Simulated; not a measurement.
# Geometry relaxation, with input and output: Al$_{2}$H$_{4}$ClO$_{4}$ (part 1 of 2)

The run: geometry relaxation of Al$_{2}$H$_{4}$ClO$_{4}$, multiplicity 2. Method and program: UKS PBE0-D4/def2-SVP.

The input holds or restrains some coordinates. Forces given for the steps count only the free coordinates. Figures and captions count atoms from 1; the log counts them from 0 in places.

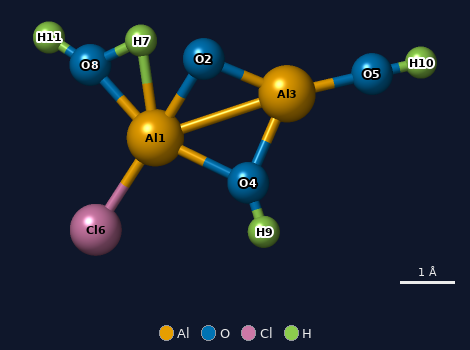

Figure 1. The input geometry (ball-and-stick view, seen on its broad side; atoms are numbered from 1 in the order of the input). Sticks mark near contacts.

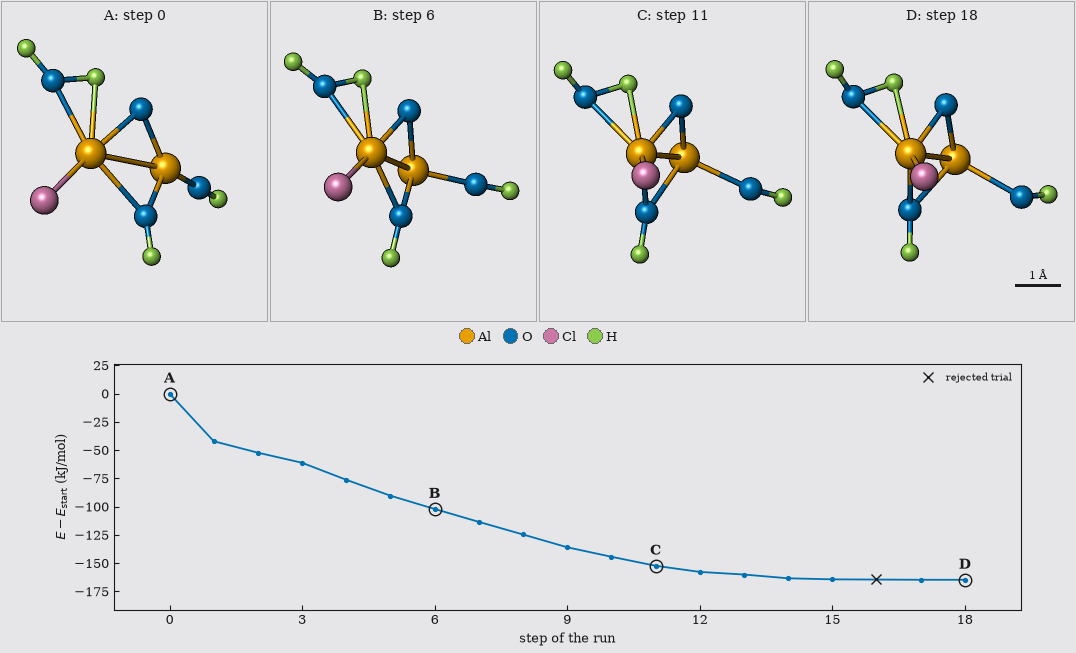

Figure 2. Frames of the restrained relaxation (ball-and-stick view, seen at a tilt) above the curves, on which the letters mark them (the first geometry is step 0 here and step 1 in the log).

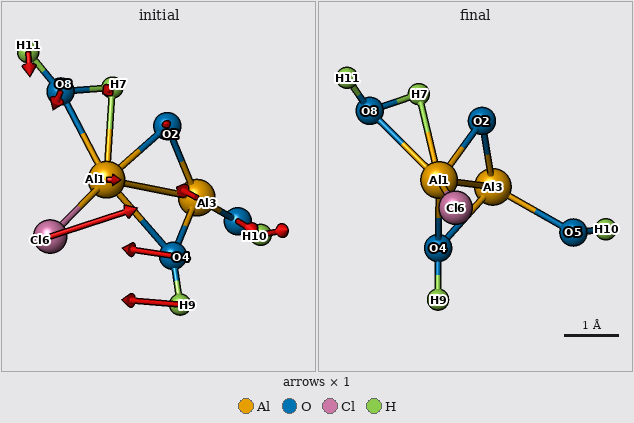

Figure 3. Before (left) and after (right) the restrained relaxation, at one scale (ball-and-stick view, seen at a tilt). The red arrows give the displacements, at true length. Cl6 moves most after the best rigid fit: 1.84 Å. Largest moves by element: Cl 1.84 Å, H 1.41 Å, O 1.16 Å, Al 0.68 Å. Distances before and after: Al1–O4 1.965 → 1.784 Å, Al3–O4 1.818 → 1.989 Å, Al1–Al3 2.599 → 2.721 Å, O2–Al3 1.717 → 1.809 Å. Among the angles that change: Al3–O5–H10 179.1° → 121.9°, Al1–Al3–O5 165.9° → 111.0°, O4–Al1–O8 158.1° → 111.5°. Over 18 geometry steps the energy falls by 164.7 kJ/mol. Largest force component: 1.1 eV/Å at the start, 0.025 eV/Å at the end. The line search rejected the trial step at point 16 (counted from 0) and went back. (Atoms are counted from 1 in the order of the input.)

The input and output of the run follow.

Input:
```yaml
crystal:
  periodic: [false, false, false]
  atoms:
    - {symbol: Al, position_ang: [-0.042900, 0.235100, 1.141600]}
    - {symbol: O, position_ang: [1.071300, 0.097500, -0.293900]}
    - {symbol: Al, position_ang: [-0.114200, -0.607600, -1.316300]}
    - {symbol: O, position_ang: [-0.961900, -1.207900, 0.175300]}
    - {symbol: O, position_ang: [-0.509300, -0.940700, -2.874700]}
    - {symbol: Cl, position_ang: [-1.092900, 0.131400, 2.919500]}
    - {symbol: H, position_ang: [1.404600, 1.121600, 0.445400]}
    - {symbol: O, position_ang: [1.099900, 1.668000, 1.408300]}
    - {symbol: H, position_ang: [-1.666600, -1.814500, 0.412200]}
    - {symbol: H, position_ang: [-0.744500, -1.119200, -3.773500]}
    - {symbol: H, position_ang: [1.556400, 2.436400, 1.756100]}
basis:
  gaussian: {orbitals: def2-SVP}
magnetization: {spin_polarized: true, initial_magnetization: 1}
hamiltonian: {xc: pbe0, dispersion: d4}
relax: {f_tol: 0.04, max_steps: 150, escape_saddle: false, constraints: [{distance: [0, 7]}, {distance: [1, 6]}, {distance: [0, 1]}, {distance: [6, 7]}]}
```

Run as:
```bash
dft run in.yaml --threads 4 --pin off --events-out ev --progress --plain --max-ram 66560MiB --backend cpu
```

Log:
```
Functional definition: PBE0
  name "PBE0"
  cite "Adamo & Barone, J. Chem. Phys. 110, 6158 (1999) doi:10.1063/1.478522"
  cite "Perdew, Burke & Ernzerhof, Phys. Rev. Lett. 77, 3865 (1996) doi:10.1103/PhysRevLett.77.3865"
  parent pbe
  parameter a = 0.25
  parameter kappa = 0.804
  parameter beta = 0.06672455060314922
  exchange = (1 - a)*pbe_x(kappa = kappa, mu = beta*pi^2/3) + a*exact_x
  correlation = pbe_c(beta = beta)
1279 factors; integrals over basis functions are off by at most 2.9e-4 eV
mean field evaluation 1: about -33927.5651 eV, gradient 6.5e1 eV
mean field evaluation 2: about -33904.4538 eV, gradient 1.0e2 eV
mean field evaluation 4: about -33942.3411 eV, gradient 5.9e0 eV
mean field evaluation 8: about -33942.4679 eV, gradient 1.7e-1 eV
mean field evaluation 16: about -33942.4683 eV, gradient 1.8e-4 eV
mean field -33942.46834664 eV, -1247.3627047075 hartree, gradient 5.0e-5 eV, S^2 0.751980; 0 other end points of the search recorded, 0 dependent functions left out
the calculation of the forces begins
reference -33942.46838803 eV, -1247.3627062288 hartree; 40, 39 occupied and 90, 91 virtual orbitals, 1279 factors
relax step   1: F+E_penalty+E_count = -33942.71640818 eV  Δ(F+E_penalty+E_count) = +0.000e0 eV  max|allowed force component| = 1.098e0 eV/Å  Δτ_max = 0.0000 Å  (31 SCF iters, accepted)
  distance Al 0 - O 7 held at 1.852113 Å   reaction = -3.5852e-1 eV/Å
  distance O 1 - H 6 held at 1.306306 Å   reaction = +3.2852e-1 eV/Å
  distance Al 0 - O 1 held at 1.822371 Å   reaction = -1.3037e-1 eV/Å
  distance H 6 - O 7 held at 1.148291 Å   reaction = +7.5914e-1 eV/Å
these checks for a lower state are left out or cut short: starts, cluster_reference, orbital_swaps, neighbouring_geometries, increment
1279 factors; integrals over basis functions are off by at most 3.0e-4 eV
mean field -33942.90698182 eV, -1247.3788242533 hartree, gradient 7.0e-5 eV, S^2 0.751494; 0 other end points of the search recorded, 0 dependent functions left out
[... from here on the field's lines of each further geometry are left out, up to the last ...]
relax step   2: F+E_penalty+E_count = -33943.15329175 eV  Δ(F+E_penalty+E_count) = -4.369e-1 eV  max|allowed force component| = 6.660e-1 eV/Å  Δτ_max = 0.1999 Å  (32 SCF iters, accepted)
relax step   3: F+E_penalty+E_count = -33943.25788600 eV  Δ(F+E_penalty+E_count) = -1.046e-1 eV  max|allowed force component| = 5.662e-1 eV/Å  Δτ_max = 0.1877 Å  (33 SCF iters, accepted)
relax step   4: F+E_penalty+E_count = -33943.35054155 eV  Δ(F+E_penalty+E_count) = -9.266e-2 eV  max|allowed force component| = 4.846e-1 eV/Å  Δτ_max = 0.1167 Å  (32 SCF iters, accepted)
relax step   5: F+E_penalty+E_count = -33943.50649637 eV  Δ(F+E_penalty+E_count) = -1.560e-1 eV  max|allowed force component| = 7.504e-1 eV/Å  Δτ_max = 0.1950 Å  (32 SCF iters, accepted)
relax step   6: F+E_penalty+E_count = -33943.65230414 eV  Δ(F+E_penalty+E_count) = -1.458e-1 eV  max|allowed force component| = 1.115e0 eV/Å  Δτ_max = 0.1953 Å  (32 SCF iters, accepted)
relax step   7: F+E_penalty+E_count = -33943.77388339 eV  Δ(F+E_penalty+E_count) = -1.216e-1 eV  max|allowed force component| = 9.702e-1 eV/Å  Δτ_max = 0.1952 Å  (32 SCF iters, accepted)
relax step   8: F+E_penalty+E_count = -33943.89213544 eV  Δ(F+E_penalty+E_count) = -1.183e-1 eV  max|allowed force component| = 6.577e-1 eV/Å  Δτ_max = 0.1951 Å  (30 SCF iters, accepted)
relax step   9: F+E_penalty+E_count = -33944.00779092 eV  Δ(F+E_penalty+E_count) = -1.157e-1 eV  max|allowed force component| = 7.342e-1 eV/Å  Δτ_max = 0.1973 Å  (31 SCF iters, accepted)
relax step  10: F+E_penalty+E_count = -33944.12485608 eV  Δ(F+E_penalty+E_count) = -1.171e-1 eV  max|allowed force component| = 4.569e-1 eV/Å  Δτ_max = 0.1918 Å  (30 SCF iters, accepted)
relax step  11: F+E_penalty+E_count = -33944.21181237 eV  Δ(F+E_penalty+E_count) = -8.696e-2 eV  max|allowed force component| = 3.287e-1 eV/Å  Δτ_max = 0.1959 Å  (30 SCF iters, accepted)
relax step  12: F+E_penalty+E_count = -33944.29444006 eV  Δ(F+E_penalty+E_count) = -8.263e-2 eV  max|allowed force component| = 2.679e-1 eV/Å  Δτ_max = 0.1994 Å  (31 SCF iters, accepted)
relax step  13: F+E_penalty+E_count = -33944.35062439 eV  Δ(F+E_penalty+E_count) = -5.618e-2 eV  max|allowed force component| = 4.912e-1 eV/Å  Δτ_max = 0.1924 Å  (31 SCF iters, accepted)
relax step  14: F+E_penalty+E_count = -33944.37471032 eV  Δ(F+E_penalty+E_count) = -2.409e-2 eV  max|allowed force component| = 5.112e-1 eV/Å  Δτ_max = 0.2000 Å  (32 SCF iters, accepted)
relax step  15: F+E_penalty+E_count = -33944.40919151 eV  Δ(F+E_penalty+E_count) = -3.448e-2 eV  max|allowed force component| = 2.875e-1 eV/Å  Δτ_max = 0.1007 Å  (31 SCF iters, accepted)
relax step  16: F+E_penalty+E_count = -33944.41888477 eV  Δ(F+E_penalty+E_count) = -9.693e-3 eV  max|allowed force component| = 2.724e-1 eV/Å  Δτ_max = 0.0898 Å  (30 SCF iters, accepted)
relax step  17: F+E_penalty+E_count = -33944.41736592 eV  Δ(F+E_penalty+E_count) = +1.519e-3 eV  max|allowed force component| = 1.415e-1 eV/Å  Δτ_max = 0.0737 Å  (30 SCF iters, rejected (line search))
relax step  18: F+E_penalty+E_count = -33944.42275731 eV  Δ(F+E_penalty+E_count) = -3.873e-3 eV  max|allowed force component| = 5.127e-2 eV/Å  Δτ_max = 0.0360 Å  (28 SCF iters, accepted)
the calculation of the forces begins
reference -33944.16653752 eV, -1247.4251120715 hartree; 40, 39 occupied and 90, 91 virtual orbitals, 1279 factors
relax step  19: F+E_penalty+E_count = -33944.42292741 eV  Δ(F+E_penalty+E_count) = -1.701e-4 eV  max|allowed force component| = 2.458e-2 eV/Å  Δτ_max = 0.0109 Å  (29 SCF iters, accepted)
  distance Al 0 - O 7 held at 1.852113 Å   reaction = +6.1878e-2 eV/Å
  distance O 1 - H 6 held at 1.306306 Å   reaction = +3.0788e-3 eV/Å
  distance Al 0 - O 1 held at 1.822371 Å   reaction = +6.8927e-1 eV/Å
  distance H 6 - O 7 held at 1.148291 Å   reaction = -8.0503e-1 eV/Å
1279 factors; integrals over basis functions are off by at most 3.4e-4 eV
mean field -33944.16650050 eV, -1247.4251107109 hartree, gradient 3.1e-5 eV, S^2 0.751027; 1 other end points of the search recorded, 0 dependent functions left out
the calculation of the forces begins
reference -33944.16653752 eV, -1247.4251120715 hartree; 40, 39 occupied and 90, 91 virtual orbitals, 1279 factors
Total energy: -33944.42296444 eV, -1247.4345355868 hartree
Atom 0 at     0.082958    -0.030335     1.072750 Å, force     0.405213     0.169494    -0.550524 eV/Å
Atom 1 at     1.100922     0.265670    -0.409534 Å, force    -0.380170    -0.110099     0.567691 eV/Å
Atom 2 at    -0.201755    -0.013427    -1.633291 Å, force    -0.007133     0.007608     0.011901 eV/Å
Atom 3 at    -1.332143    -0.169276    -0.004175 Å, force     0.024126     0.010263    -0.014721 eV/Å
Atom 4 at    -0.342888    -1.618481    -2.249834 Å, force    -0.004504    -0.005435     0.024576 eV/Å
Atom 5 at     0.214968    -1.224742     2.783188 Å, force    -0.001889     0.004777    -0.007192 eV/Å
Atom 6 at     1.122021     1.356598     0.308704 Å, force     0.353948    -0.262927    -0.675029 eV/Å
Atom 7 at     0.615966     1.732597     1.268446 Å, force    -0.371918     0.204058     0.668108 eV/Å
Atom 8 at    -2.172195    -0.630132     0.071247 Å, force    -0.019908    -0.011260     0.005724 eV/Å
Atom 9 at    -0.213812    -1.817715    -3.178211 Å, force     0.004344     0.000122    -0.023184 eV/Å
Atom 10 at     1.125857     2.149343     1.970710 Å, force    -0.002110    -0.006600    -0.007350 eV/Å
Dipole moment:    -0.195084     0.406848     0.345257 e Å
```

Trajectory as extended XYZ (Å, eV, eV/Å), 19 frames, from step=1 to step=19:
```
11
Properties=species:S:1:pos:R:3:forces:R:3 step=1 energy=-33942.71641
Al   -0.0429    0.2351    1.1416   -1.3089  -0.0742  -0.6449
O     1.0713    0.0975   -0.2939    1.0435   0.0173   0.8932
Al   -0.1142   -0.6076   -1.3163   -1.0162   0.6832   0.1027
O    -0.9619   -1.2079    0.1753    0.7978  -0.0804  -0.0044
O    -0.5093   -0.9407   -2.8747    0.1158  -0.3994  -0.2894
Cl   -1.0929    0.1314    2.9195   -0.3418  -0.2200   1.0979
H     1.4046    1.1216    0.4454    0.7232   0.9468  -0.2843
O     1.0999    1.6680    1.4083    0.3564  -0.7280  -0.8161
H    -1.6666   -1.8145    0.4122   -0.2658   0.0003   0.0453
H    -0.7445   -1.1192   -3.7735    0.0144  -0.0482  -0.1747
H     1.5564    2.4364    1.7561   -0.1183  -0.0975   0.0746
11
Properties=species:S:1:pos:R:3:forces:R:3 step=2 energy=-33943.15329
Al   -0.1237    0.2898    1.1243   -0.9602  -0.3302   0.1162
O     1.0484    0.0848   -0.2560    0.7893   0.0450   0.0473
Al   -0.2245   -0.4412   -1.3262   -0.6660   0.4201  -0.0927
O    -0.9499   -1.2085    0.1664    0.2178  -0.1514   0.1856
O    -0.5009   -0.9445   -2.8852    0.1201  -0.2971  -0.2093
Cl   -1.0748    0.0934    3.0218    0.1580  -0.0667  -0.0570
H     1.4478    1.1376    0.4061    0.0945   0.1833  -0.0046
O     1.1174    1.6397    1.3845    0.5067   0.0039  -0.5104
H    -1.6484   -1.8310    0.3936   -0.0952   0.2059  -0.0303
H    -0.6696   -1.2166   -3.7853    0.1293   0.1324   0.4138
H     1.5781    2.3964    1.7560   -0.2943  -0.1450   0.1415
11
Properties=species:S:1:pos:R:3:forces:R:3 step=3 energy=-33943.25789
Al   -0.1651    0.3035    1.0924   -0.1426  -0.6719   0.8138
O     1.0482    0.0836   -0.2494    0.1206   0.0775  -0.6318
Al   -0.3178   -0.2850   -1.3260    0.0195  -0.3869  -0.5303
O    -0.9678   -1.1832    0.1535   -0.1799   0.0873   0.1478
O    -0.4738   -0.9642   -2.8512    0.0515  -0.0416  -0.0140
Cl   -0.9453   -0.0349    3.0662    0.1221   0.1279  -0.3829
H     1.4865    1.1449    0.3734   -0.3386  -0.2531   0.0828
O     1.1085    1.6240    1.3461    0.4559   0.5725  -0.1342
H    -1.7311   -1.7383    0.3608    0.0884   0.3271  -0.0679
H    -0.5703   -1.3299   -3.7311    0.0965   0.2742   0.5504
H     1.5280    2.3797    1.7654   -0.2934  -0.1130   0.1662
11
Properties=species:S:1:pos:R:3:forces:R:3 step=4 energy=-33943.35054
Al   -0.1238    0.2509    1.1082   -0.0927  -0.4941   0.6387
O     1.0469    0.1034   -0.2806    0.0243  -0.0789  -0.3172
Al   -0.3274   -0.2890   -1.3376   -0.0597   0.0046  -0.4846
O    -0.9950   -1.1625    0.1507   -0.1165   0.0240   0.2685
O    -0.4515   -0.9869   -2.8488    0.0623  -0.1164  -0.0240
Cl   -0.8652   -0.0777    3.0898    0.0929   0.0626  -0.3132
H     1.4648    1.1658    0.3543   -0.2590  -0.1991   0.0132
O     1.0967    1.6245    1.3406    0.3288   0.4668  -0.1167
H    -1.8060   -1.6489    0.3572    0.1904   0.3060  -0.0872
H    -0.5267   -1.3590   -3.7229    0.0665   0.1633   0.3137
H     1.4871    2.3794    1.7891   -0.2373  -0.1389   0.1087
```

Run time: the PBE0-D4/def2-SVP run behind this (11 atoms in its input) took 67 s of wall time on 4 threads of AMD EPYC 7R13. The host was shared, and the program was a development build.
